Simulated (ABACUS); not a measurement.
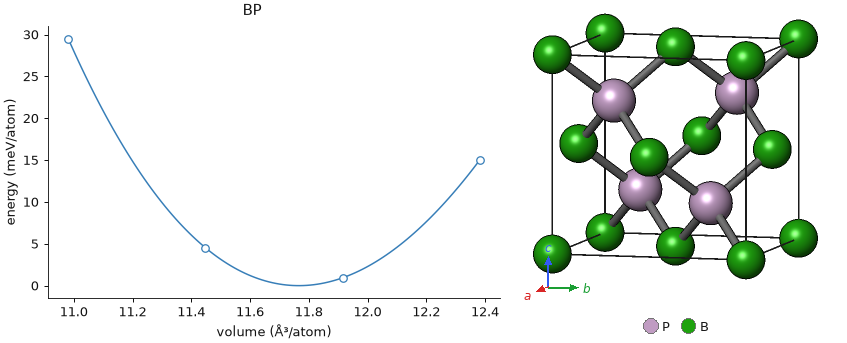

Method: DFT in plane waves or numerical atomic orbitals with pseudopotentials, no spin polarisation; energies at scaled volumes of the given cell, shape and fractions fixed, counted from the fit's minimum, third-order Birch-Murnaghan fit (ABACUS 3.10.1). Level: PBE.

| setting | value |
| --- | --- |
| k mesh | 8×8×8 |
| occupations | Fermi–Dirac |
| smearing width | 0.05 eV |
| potentials | SSSP 1.3 efficiency PBE |
| wave cutoff | 748.3 eV |
| density cutoff | 5987 eV |
| program settings | basis pw |

Cell as given: a = 3.209 Å, b = 3.209 Å, c = 3.209 Å, α = 60.00°, β = 60.00°, γ = 60.00°; 2 atoms.

Energy against volume for BP, space group F-43m (No. 216). The conventional cell is drawn beside the plot.

A third-order Birch–Murnaghan fit gives V0 = 11.77 Å³/atom, B0 = 162 GPa and B′ = 3.8. The energy is 29.52 meV/atom at volume 10.98 Å³/atom and 15.04 meV/atom at 12.38 Å³/atom; the lowest computed point is at volume 11.92 Å³/atom (0.94 meV/atom), and no other minimum shows among the points.

Cost: 4 of the runs behind this (PBE equation of state; inputs of 2 atoms) took 7.7 to 8.6 s of wall time each, on 4 MPI ranks of Intel Xeon Platinum 8488C (Sapphire Rapids). The hosts were shared with other jobs.
